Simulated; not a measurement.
# YbFeSi (P4/nmm): the equilibrium volume, part 2 of 3

Aim: the volume at which the pressure of YbFeSi (P4/nmm) vanishes.

DFT PBEsol, scalar-relativistic, plane waves, PAW. Earlier steps stand in the parts before.

## Step 3: Full relaxation

Input file input.yaml:

```yaml
crystal:
  lattice:
    - [4.11950196, 0.0, 0.0]
    - [0.0, 4.11950196, 0.0]
    - [0.0, 0.0, 6.49596015]
  atoms:
    - { symbol: Fe, position: [0.0, 0.0, 0.0] }
    - { symbol: Fe, position: [0.5, 0.5, 0.0] }
    - { symbol: Si, position: [0.0, 0.5, 0.83309] }
    - { symbol: Si, position: [0.5, 0.0, 0.16691] }
    - { symbol: Yb, position: [0.0, 0.5, 0.317926] }
    - { symbol: Yb, position: [0.5, 0.0, 0.682074] }
basis:
  ecutwfc: 420
kpoints:
  mp_grid: { grid: [8, 8, 6] }
hamiltonian:
  xc: pbesol
scf:
  occupations: { method: gaussian, width: 0.05 }
output:
  forces: true
  stress: true
  eigenvalues: true
relax:
  adjacent_minimum: "off"
  f_tol: 0.005
  max_steps: 80
  cell: { stress_tol: 0.05 }
```

On the command line:

```sh
$ dft run input.yaml --threads 8 --pin off --max-ram 14336MiB --backend cpu --events-out ev --progress --plain --runs-dir out
```

Log:

```text
Warning: RAYON_NUM_THREADS=8 ignored (pool sized by the plan → 8); use --threads N
Engine: dft, aarch64-unknown-linux-gnu
Pseudopotentials: kind: paw
Pseudopotential: Fe, paw, valence charge 16, recommended cutoff 420 eV (normal), Fe.paw
Pseudopotential: Si, paw, valence charge 4, recommended cutoff 420 eV (normal), Si.paw
Pseudopotential: Yb, paw, valence charge 24, recommended cutoff 420 eV (normal), Yb.paw
Functional definition: PBEsol
  exchange = pbesol_x
  correlation = pbesol_c
Crystal: 6 atoms, lattice volume = 110.238 Å³
Basis set: ecut = 420 eV, 2149 PW (Γ), exchange–correlation on 60×60×90 points (8 copies of the dense FFT grid, shifted against one another)
Bands: 53, of which v1, the nominal top of the filled ones, is band 44 counted from 1 (43 counted from 0)
Symmetry: 16 space group operations
Space group: P4/nmm (ITA 129), of the structure as read, at distance tolerance 4.8e-5 Å
k-points: 60 of 384
Non-local potential: Fe, projectors of the file, l = 0: 3, l = 1: 2, l = 2: 3, l = 3: 1
Non-local potential: Si, projectors of the file, l = 0: 2, l = 1: 2, l = 2: 2
Non-local potential: Yb, projectors of the file, l = 0: 3, l = 1: 2, l = 2: 2, l = 3: 3
PAW form: soft (Blöchl's): semilocal exchange-correlation on the pseudo side does not see the compensation charge
PAW frozen core: Fe, regenerated for the run's functional, and the local potential with it (the file was generated under x = pbe(κ = 0.804, μ = 0.2195149727645171), c = pbe(β = 0.06672455060314922))
PAW frozen core: Si, regenerated for the run's functional, and the local potential with it (the file was generated under x = pbe(κ = 0.804, μ = 0.2195149727645171), c = pbe(β = 0.06672455060314922))
PAW frozen core: Yb, regenerated for the run's functional, and the local potential with it (the file was generated under x = pbe(κ = 0.804, μ = 0.2195149727645171), c = pbe(β = 0.06672455060314922))
PAW one-centre angular grid: Fe, 590 points (default); XC on 64 Gauss nodes
PAW one-centre angular grid: Si, 110 points (default); XC on 64 Gauss nodes
PAW one-centre angular grid: Yb, 590 points (default); XC on 64 Gauss nodes
Initial density: superposition of atomic densities (neutral atoms: chi_scale 0, normalization atom), corrected by the library's trained network
Initial wavefunctions: pseudopotential atomic-orbital guess
Functional: x = pbesol(κ = 0.804, μ = 0.12345679012345678), c = pbesol(β = 0.046)
SCF iter   1: F=—  HF=-37496.918957 eV  |F-HF|=—  |Δ(HF+E_count)|=         —  Δρ=1.71e-2  dr2=3.45e-1  ethr=1.77e-3  ⟨swp⟩=7.2  Hψ=14074  notcnv=0  defer=9
preconditioner: auto → Kerker (q_TF=auto, 2.628 Å⁻¹)  [metal: Δε(μ)=0.009 eV  Ē_g=7.765 eV  σ=0.050 eV  W_gap=0.10  n_scr=36 (ndim 8)  ℏωp=29.2 eV  f_vac=0.000  D(μ)=7.00/eV (n_scr^D=66)]
SCF iter   2: F=—  HF=-37496.901036 eV  |F-HF|=—  |Δ(HF+E_count)|=   1.79e-2  Δρ=7.00e-3  dr2=6.56e-2  ethr=3.93e-4  ⟨swp⟩=2.3  Hψ=4583  notcnv=0  defer=160
SCF iter   3: F=—  HF=-37496.895844 eV  |F-HF|=—  |Δ(HF+E_count)|=   5.19e-3  Δρ=7.05e-4  dr2=1.61e-3  ethr=7.45e-5  ⟨swp⟩=1.9  Hψ=3719  notcnv=0  defer=181
SCF iter   4: F=—  HF=-37496.895500 eV  |F-HF|=—  |Δ(HF+E_count)|=   3.44e-4  Δρ=4.56e-4  dr2=2.32e-4  ethr=1.83e-6  ⟨swp⟩=2.0  Hψ=5345  notcnv=0  defer=181
SCF iter   5: F=—  HF=-37496.895478 eV  |F-HF|=—  |Δ(HF+E_count)|=   2.27e-5  Δρ=1.70e-4  dr2=4.59e-5  ethr=2.64e-7  ⟨swp⟩=2.5  Hψ=5269  notcnv=0  defer=181
SCF iter   6: F=—  HF=-37496.895441 eV  |F-HF|=—  |Δ(HF+E_count)|=   3.71e-5  Δρ=1.09e-4  dr2=1.80e-5  ethr=5.21e-8  ⟨swp⟩=2.0  Hψ=5278  notcnv=0  defer=181
SCF iter   7: F=—  HF=-37496.895438 eV  |F-HF|=—  |Δ(HF+E_count)|=   2.71e-6  Δρ=4.79e-5  dr2=4.25e-6  ethr=2.05e-8  ⟨swp⟩=2.0  Hψ=4662  notcnv=0  defer=181
SCF iter   8: F=—  HF=-37496.895438 eV  |F-HF|=—  |Δ(HF+E_count)|=   3.12e-7  Δρ=1.72e-5  dr2=6.31e-7  ethr=4.83e-9  ⟨swp⟩=2.0  Hψ=5056  notcnv=0  defer=181
SCF iter   9: F=-37496.895438 eV  HF=-37496.895438 eV  |F-HF|=4.00e-8  |Δ(HF+E_count)|=   8.74e-8  Δρ=7.55e-6  dr2=6.82e-8  ethr=1.14e-10  ⟨swp⟩=12.4  Hψ=17381  notcnv=0
SCF 1 converged in 9 iterations: F = -37496.895438 eV  dr2 = 6.82e-8
relax step   1: F+E_penalty+E_count = -37496.89543755 eV  Δ(F+E_penalty+E_count) = +0.000e0 eV  max|allowed force component| = 1.629e-1 eV/Å  Δτ_max = 0.0000 Å  P = -7.163 GPa  Ω = 110.238 Å³  (9 SCF iters, dr2 threshold 1.00e-7 eV, accepted)
Crystal: 6 atoms, lattice volume = 97.996 Å³
Basis set: ecut = 420 eV, 1925 PW (Γ), exchange–correlation on 60×60×90 points (8 copies of the dense FFT grid, shifted against one another)
Initial density: handed on by an earlier stage of this run
Initial wavefunctions: those handed on with the density
SCF iter   1: F=—  HF=-37497.715397 eV  |F-HF|=—  |Δ(HF+E_count)|=         —  Δρ=1.33e-1  dr2=1.65e1  ethr=3.10e-3  ⟨swp⟩=9.5  Hψ=15632  notcnv=0
preconditioner: auto → Kerker (q_TF=auto, 2.680 Å⁻¹)  [metal: Δε(μ)=0.002 eV  Ē_g=7.740 eV  σ=0.050 eV  W_gap=0.02  n_scr=36 (ndim 8)  ℏωp=30.9 eV  f_vac=0.000  D(μ)=30.30/eV (n_scr^D=690)]
SCF iter   2: F=—  HF=-37497.211680 eV  |F-HF|=—  |Δ(HF+E_count)|=   5.04e-1  Δρ=5.91e-2  dr2=3.62e0  ethr=3.10e-3  ⟨swp⟩=2.8  Hψ=6270  notcnv=0  defer=138
SCF iter   3: F=—  HF=-37497.101936 eV  |F-HF|=—  |Δ(HF+E_count)|=   1.10e-1  Δρ=2.11e-2  dr2=5.81e-1  ethr=3.10e-3  ⟨swp⟩=2.0  Hψ=3739  notcnv=0  defer=138
SCF iter   4: F=—  HF=-37497.084265 eV  |F-HF|=—  |Δ(HF+E_count)|=   1.77e-2  Δρ=7.32e-3  dr2=6.20e-2  ethr=6.60e-4  ⟨swp⟩=3.0  Hψ=4222  notcnv=0  defer=182
SCF iter   5: F=—  HF=-37497.072872 eV  |F-HF|=—  |Δ(HF+E_count)|=   1.14e-2  Δρ=1.98e-3  dr2=7.45e-3  ethr=7.04e-5  ⟨swp⟩=2.7  Hψ=5098  notcnv=0  defer=182
SCF iter   6: F=—  HF=-37497.073300 eV  |F-HF|=—  |Δ(HF+E_count)|=   4.29e-4  Δρ=1.84e-3  dr2=3.30e-3  ethr=8.47e-6  ⟨swp⟩=2.5  Hψ=4989  notcnv=0  defer=182
SCF iter   7: F=—  HF=-37497.072876 eV  |F-HF|=—  |Δ(HF+E_count)|=   4.25e-4  Δρ=6.33e-4  dr2=5.49e-4  ethr=3.75e-6  ⟨swp⟩=2.4  Hψ=5044  notcnv=0  defer=182
SCF iter   8: F=—  HF=-37497.072835 eV  |F-HF|=—  |Δ(HF+E_count)|=   4.09e-5  Δρ=1.56e-4  dr2=2.16e-5  ethr=6.23e-7  ⟨swp⟩=2.4  Hψ=4772  notcnv=0  defer=182
SCF iter   9: F=—  HF=-37497.072832 eV  |F-HF|=—  |Δ(HF+E_count)|=   2.43e-6  Δρ=9.94e-5  dr2=8.42e-6  ethr=2.46e-8  ⟨swp⟩=2.4  Hψ=5646  notcnv=0  defer=182
SCF iter  10: F=—  HF=-37497.072832 eV  |F-HF|=—  |Δ(HF+E_count)|=   8.17e-7  Δρ=3.01e-5  dr2=7.21e-7  ethr=9.57e-9  ⟨swp⟩=1.2  Hψ=3149  notcnv=0  defer=182
SCF iter  11: F=-37497.072832 eV  HF=-37497.072832 eV  |F-HF|=9.31e-9  |Δ(HF+E_count)|=   5.06e-8  Δρ=3.99e-6  dr2=1.69e-8  ethr=6.82e-10  ⟨swp⟩=13.9  Hψ=18731  notcnv=0
SCF 2 converged in 11 iterations: F = -37497.072832 eV  dr2 = 1.69e-8
relax step   2: F+E_penalty+E_count = -37497.07283156 eV  Δ(F+E_penalty+E_count) = -1.774e-1 eV  max|allowed force component| = 4.917e-1 eV/Å  Δτ_max = 0.1224 Å  P = +1.461 GPa  Ω = 97.996 Å³  energy of the carried Pulay correction = +3.892e-3 eV  (11 SCF iters, dr2 threshold 6.00e-7 eV, accepted)
Crystal: 6 atoms, lattice volume = 101.735 Å³
Basis set: ecut = 420 eV, 1997 PW (Γ), exchange–correlation on 60×60×90 points (8 copies of the dense FFT grid, shifted against one another)
iter 1 solved again at ethr=7.97e-4 eV; its pass at ethr=3.10e-3 eV (dr2=7.01e-1 eV) is discarded
SCF iter   1: F=—  HF=-37497.192269 eV  |F-HF|=—  |Δ(HF+E_count)|=         —  Δρ=2.83e-2  dr2=7.17e-1  ethr=7.97e-4  ⟨swp⟩=1.8  Hψ=16226  notcnv=0
preconditioner: auto → Kerker (q_TF=auto, 2.663 Å⁻¹)  [metal: Δε(μ)=0.009 eV  Ē_g=8.019 eV  σ=0.050 eV  W_gap=0.10  n_scr=36 (ndim 8)  ℏωp=30.4 eV  f_vac=0.000  D(μ)=5.61/eV (n_scr^D=50)]
SCF iter   2: F=—  HF=-37497.122269 eV  |F-HF|=—  |Δ(HF+E_count)|=   7.00e-2  Δρ=7.57e-3  dr2=7.45e-2  ethr=7.97e-4  ⟨swp⟩=3.0  Hψ=6154  notcnv=0
SCF iter   3: F=—  HF=-37497.114332 eV  |F-HF|=—  |Δ(HF+E_count)|=   7.94e-3  Δρ=2.47e-3  dr2=1.57e-2  ethr=8.47e-5  ⟨swp⟩=2.3  Hψ=4686  notcnv=0  defer=114
SCF iter   4: F=—  HF=-37497.111727 eV  |F-HF|=—  |Δ(HF+E_count)|=   2.61e-3  Δρ=6.18e-4  dr2=1.56e-3  ethr=1.79e-5  ⟨swp⟩=2.6  Hψ=4876  notcnv=0  defer=126
SCF iter   5: F=—  HF=-37497.111925 eV  |F-HF|=—  |Δ(HF+E_count)|=   1.98e-4  Δρ=1.30e-3  dr2=1.86e-3  ethr=1.77e-6  ⟨swp⟩=2.1  Hψ=4924  notcnv=0  defer=126
SCF iter   6: F=—  HF=-37497.111842 eV  |F-HF|=—  |Δ(HF+E_count)|=   8.26e-5  Δρ=2.47e-4  dr2=7.75e-5  ethr=1.77e-6  ⟨swp⟩=1.2  Hψ=3042  notcnv=0  defer=126
SCF iter   7: F=—  HF=-37497.111795 eV  |F-HF|=—  |Δ(HF+E_count)|=   4.68e-5  Δρ=1.38e-4  dr2=1.61e-5  ethr=8.81e-8  ⟨swp⟩=2.0  Hψ=5506  notcnv=0  defer=126
SCF iter   8: F=—  HF=-37497.111796 eV  |F-HF|=—  |Δ(HF+E_count)|=   5.40e-7  Δρ=3.77e-5  dr2=1.50e-6  ethr=1.83e-8  ⟨swp⟩=2.3  Hψ=5041  notcnv=0  defer=126
SCF iter   9: F=-37497.111795 eV  HF=-37497.111795 eV  |F-HF|=3.34e-7  |Δ(HF+E_count)|=   6.19e-7  Δρ=1.74e-5  dr2=3.45e-7  ethr=6.82e-10  ⟨swp⟩=12.3  Hψ=18144  notcnv=0
SCF 3 converged in 9 iterations: F = -37497.111795 eV  dr2 = 3.45e-7
relax step   3: F+E_penalty+E_count = -37497.11179502 eV  Δ(F+E_penalty+E_count) = -3.896e-2 eV  max|allowed force component| = 2.008e-1 eV/Å  Δτ_max = 0.0683 Å  P = -0.555 GPa  Ω = 101.735 Å³  energy of the carried Pulay correction = +2.655e-3 eV  (9 SCF iters, dr2 threshold 6.00e-7 eV, accepted)
[... 12 lines left out ...]
relax step   4: F+E_penalty+E_count = -37497.12019745 eV  Δ(F+E_penalty+E_count) = -8.402e-3 eV  max|allowed force component| = 7.900e-2 eV/Å  Δτ_max = 0.0375 Å  P = +0.194 GPa  Ω = 100.768 Å³  energy of the carried Pulay correction = +2.971e-3 eV  (7 SCF iters, dr2 threshold 6.00e-7 eV, accepted)
[... 12 lines left out ...]
relax step   5: F+E_penalty+E_count = -37497.12088833 eV  Δ(F+E_penalty+E_count) = -6.909e-4 eV  max|allowed force component| = 4.593e-3 eV/Å  Δτ_max = 0.0076 Å  P = -0.007 GPa  Ω = 100.833 Å³  energy of the carried Pulay correction = +2.950e-3 eV  (6 SCF iters, dr2 threshold 3.90e-7 eV, accepted)
[... 13 lines left out ...]
relax step   6: F+E_penalty+E_count = -37497.11877568 eV  Δ(F+E_penalty+E_count) = +2.113e-3 eV  max|allowed force component| = 5.354e-3 eV/Å  Δτ_max = 0.0000 Å  P = -0.029 GPa  Ω = 100.833 Å³  stress off target by 6.65e-2 GPa  SCF on the basis re-selected at this cell (its energy is not comparable with the rows above)  (8 SCF iters)
[... 11 lines left out ...]
relax step   7: F+E_penalty+E_count = -37497.11881726 eV  Δ(F+E_penalty+E_count) = -4.158e-5 eV  max|allowed force component| = 6.042e-4 eV/Å  Δτ_max = 0.0009 Å  P = -0.001 GPa  Ω = 100.775 Å³  energy of the carried Pulay correction = +1.920e-5 eV  (6 SCF iters, dr2 threshold 1.11e-8 eV, accepted)
iter 1 solved again at ethr=1.89e-8 eV; its pass at ethr=3.10e-3 eV (dr2=1.66e-5 eV) is discarded
SCF iter   1: F=—  HF=-37497.118810 eV  |F-HF|=—  |Δ(HF+E_count)|=         —  Δρ=2.44e-6  dr2=9.75e-9  ethr=1.89e-8  ⟨swp⟩=4.7  Hψ=26612  notcnv=0
preconditioner: auto → Kerker (q_TF=auto, 2.667 Å⁻¹)  [metal: Δε(μ)=0.004 eV  Ē_g=7.930 eV  σ=0.050 eV  W_gap=0.05  n_scr=36 (ndim 8)  ℏωp=30.5 eV  f_vac=0.000  D(μ)=8.24/eV (n_scr^D=106)]
SCF iter   2: F=—  HF=-37497.118795 eV  |F-HF|=—  |Δ(HF+E_count)|=   1.46e-5  Δρ=2.28e-6  dr2=8.19e-9  ethr=1.11e-11  ⟨swp⟩=3.7  Hψ=8208  notcnv=0
SCF iter   3: F=—  HF=-37497.118795 eV  |F-HF|=—  |Δ(HF+E_count)|=  8.00e-11  Δρ=1.43e-6  dr2=3.96e-9  ethr=9.30e-12  ⟨swp⟩=1.0  Hψ=3180  notcnv=0
SCF iter   4: F=—  HF=-37497.118795 eV  |F-HF|=—  |Δ(HF+E_count)|=  3.20e-10  Δρ=5.20e-7  dr2=1.64e-10  ethr=4.50e-12  ⟨swp⟩=2.0  Hψ=4565  notcnv=0
SCF iter   5: F=—  HF=-37497.118795 eV  |F-HF|=—  |Δ(HF+E_count)|=  8.73e-11  Δρ=1.92e-7  dr2=6.67e-11  ethr=1.00e-12  ⟨swp⟩=1.4  Hψ=3371  notcnv=0
SCF iter   6: F=-37497.118795 eV  HF=-37497.118795 eV  |F-HF|=1.46e-11  |Δ(HF+E_count)|=  1.46e-11  Δρ=8.59e-8  dr2=1.19e-11  ethr=1.00e-12  ⟨swp⟩=6.3  Hψ=14613  notcnv=0
SCF 8 converged in 6 iterations: F = -37497.118795 eV  dr2 = 1.19e-11
relax step   8: F+E_penalty+E_count = -37497.11879521 eV  Δ(F+E_penalty+E_count) = +2.205e-5 eV  max|allowed force component| = 6.578e-4 eV/Å  Δτ_max = 0.0000 Å  P = -0.001 GPa  Ω = 100.775 Å³  stress off target by 6.58e-3 GPa  SCF on the basis re-selected at this cell (its energy is not comparable with the rows above)  (6 SCF iters)
basis re-selected at this cell: Δ(F+E_penalty+E_count) = +2.205e-5 eV, ΔP = -0.000 GPa vs the last step (what re-selecting the basis moved, of the pressure what is left beyond the Pulay correction that the steps carried, after the strain that the cell walked since its last selection, with what the two solves' SCF thresholds leave and, on support functions, any second-order correction that the steps lacked; it is no measure of the basis error at this ecutwfc). This SCF's stress stands 6.58e-3 GPa from its target on what of the cell is left free (relax.cell.stress_tol is 5.00e-2 GPa) and its largest allowed force component is 6.58e-4 eV/Å (relax.f_tol is 5.00e-3 eV/Å): within both
SCF converged after 6 iterations
Free energy (F): -37497.118795 eV
Harris-Foulkes:  -37497.118795 eV  (|F-HF|=1.46e-11)
Internal energy: -37497.108493 eV  (E = F + TS)
E sigma→0 (E₀):  -37497.113644 eV
Entropy (-TS):   -0.010302 eV (-1.717 meV/atom)
Fermi energy:    14.510145 eV
--- Per-component energies (eV) ---
  E_band       = -274.491221
  E_kinetic    = 1530.143163
  E_local      = -17387.320990  (includes V_loc(G=0)·N_el)
  E_nonlocal   = 1564.350184
  E_hartree    = 7591.938530
  E_xc         = -682.086297
  E_vxc        = -820.950169  (∫ρ·V_xc dr)
  E_paw        = -18123.969309  (= ΣΔE_a)
  E_vpaw       = -344.592037  (= ΣTr[D̂ρ^β])
  E_aug_tail   = 0.001949  (compensation charges beyond the density's cutoff)
  E_ewald      = -11992.845636
  E_core_change = 2.679913  (= ΣΔE_core)
  E_smearing   = -0.010302  (= −TS)
  E_closure    = -0.000000  (closes the sum)
  Σ components = -37497.118795   (vs F -37497.118795, Δ=0.00e0)
--- Forces (eV/Å), atoms counted from 1 ---
  atom   1  Fe    -0.00000000     0.00000000    -0.00000000
  atom   2  Fe     0.00000000    -0.00000000    -0.00000000
  atom   3  Si     0.00000000     0.00000000    -0.00065782
  atom   4  Si    -0.00000000    -0.00000000     0.00065782
  atom   5  Yb     0.00000000    -0.00000000     0.00044025
  atom   6  Yb    -0.00000000     0.00000000    -0.00044025
  max |Σ_I F_I| component: 2.80e-17 eV/Å
--- Stress (GPa, compression-positive) ---
        0.001808      -0.000000       0.000000
       -0.000000       0.001808       0.000000
        0.000000       0.000000      -0.006581
  P = ⅓ Tr σ = -0.0010 GPa (-0.010 kbar)
--- Band table (eV; the first three rows and the last of 60) ---
  k-point 0: bands = ["-71.5758", "-71.5637", "-37.8956", "-37.8956", "-37.8276", "-37.8276", "-37.7109", "-37.6918", "-36.6366", "-36.6151", "-9.0487", "-8.9808", "-8.9808", "-8.8774", "-8.8641", "-8.8641", "4.3988", "6.8320", "9.9942", "11.0513", "11.7163", "11.7163", "12.0115", "12.6127", "12.6127", "12.6783", "13.8666", "14.0060", "14.0060", "14.0640", "14.0640", "14.0850", "14.0936", "14.1050", "14.1682", "14.1943", "14.2265", "14.2265", "14.2278", "14.2278", "14.4111", "14.5085", "14.5085", "14.5146", "15.1435", "16.0450", "16.0700", "16.2284", "17.8442", "17.8442", "18.1148", "18.4899", "18.5513"]
  k-point 1: bands = ["-71.5758", "-71.5637", "-37.8956", "-37.8956", "-37.8276", "-37.8276", "-37.7109", "-37.6918", "-36.6356", "-36.6160", "-9.0439", "-8.9808", "-8.9808", "-8.8835", "-8.8640", "-8.8640", "4.4796", "6.7551", "9.9282", "10.9490", "11.7313", "11.7313", "12.0125", "12.5930", "12.5930", "12.7413", "13.9315", "14.0036", "14.0036", "14.0761", "14.0785", "14.0785", "14.0928", "14.1238", "14.1526", "14.2039", "14.2039", "14.2138", "14.2437", "14.2437", "14.4114", "14.5044", "14.5044", "14.6173", "15.1435", "15.4069", "15.9837", "16.5961", "17.6228", "17.6228", "18.3780", "18.6570", "18.8030"]
  k-point 2: bands = ["-71.5758", "-71.5637", "-37.8956", "-37.8956", "-37.8276", "-37.8276", "-37.7109", "-37.6918", "-36.6334", "-36.6182", "-9.0330", "-8.9809", "-8.9809", "-8.8968", "-8.8640", "-8.8640", "4.6682", "6.5581", "9.9037", "10.6699", "11.7639", "11.7639", "12.0146", "12.5507", "12.5507", "12.8910", "13.9756", "14.0008", "14.0008", "14.0631", "14.1052", "14.1053", "14.1053", "14.1370", "14.1841", "14.1898", "14.1898", "14.2373", "14.2472", "14.2472", "14.4099", "14.4969", "14.4969", "14.7888", "14.8069", "15.1435", "15.8376", "16.9207", "17.3215", "17.3215", "18.2070", "19.2591", "19.2591"]
  k-point 59: bands = ["-71.5697", "-71.5697", "-37.9060", "-37.9060", "-37.8211", "-37.8211", "-37.6990", "-37.6990", "-36.6223", "-36.6223", "-9.0901", "-9.0901", "-8.9415", "-8.9415", "-8.9309", "-8.9309", "7.0199", "7.0199", "9.6076", "9.6076", "11.6202", "11.6202", "12.4728", "12.4728", "13.0865", "13.0865", "13.5612", "13.5612", "13.9280", "13.9280", "14.0043", "14.0043", "14.1321", "14.1321", "14.1594", "14.1594", "14.1644", "14.1644", "14.2268", "14.2268", "14.2287", "14.2287", "14.3311", "14.3311", "14.3687", "14.3687", "15.4620", "15.4620", "15.5322", "15.5322", "19.3103", "19.3103", "20.9611"]
--- Relaxed structure (6 steps of the walk, 6 accepted, 2 SCFs on fresh bases) ---
  F+E_penalty+E_count = -37497.11879521 eV   max|allowed force component| = 6.578e-4 eV/Å   (the final SCF, on the basis selected at the relaxed cell)
  cell:  # Å, volume = 100.7752 Å³
    - [3.9996077321318593, -9.307437594946115e-35, -1.8511476782040706e-33]
    - [-9.307437594946115e-35, 3.9996077321318593, -2.4819833586522974e-34]
    - [-2.9190369319012598e-33, -3.913789857929448e-34, 6.29968659035257]
  atoms:
    - { symbol: Fe, position: [6.8812395792585915e-34, -3.6524628065780267e-35, -3.5606201103862106e-19] }
    - { symbol: Fe, position: [0.5, 0.5, -3.56062011038621e-19] }
    - { symbol: Si, position: [-1.3002573862462186e-34, 0.5, 0.8237508493566215] }
    - { symbol: Si, position: [0.5, 3.0680687575255416e-35, 0.17624915064337832] }
    - { symbol: Yb, position: [-3.5209935308894957e-34, 0.5, 0.3235592075823419] }
    - { symbol: Yb, position: [0.5, 4.3829553678936316e-36, 0.676440792417658] }
```

Wall time 28 s (8 threads of Arm Neoverse V2, shared host); peak memory 0.78 GiB.

The steps of the relaxation:

```csv
step,energy from step 1 (meV/atom),largest force component (eV/Å),pressure (GPa),volume (Å³/atom)
1,0.0,0.163,-7.16,18.373
2,-29.6,0.492,1.46,16.333
3,-36.1,0.201,-0.55,16.956
4,-37.5,0.079,0.19,16.795
5,-37.6,0.005,-0.01,16.806
6,-37.2,0.005,-0.03,16.806
7,-37.2,0.001,0.00,16.796
8,-37.2,0.001,0.00,16.796
```

Step 1 is the start. Step 6 repeats a cell on a basis chosen anew, so the energy can jump there without a move. Step 8 repeats the geometry before it on a plane-wave basis chosen anew for the final cell, which leaves the energy as it was. The run keeps the 16 symmetry operations that it found, so it can't reach a distortion that breaks them.

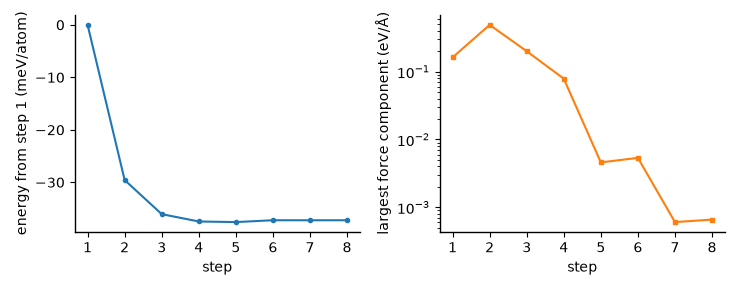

Energy (left) and largest force (right) by step.

Result: volume 16.796 Å³/atom, pressure 0.00 GPa, a metal on this mesh.

(Part 2 of 3 ends here.)
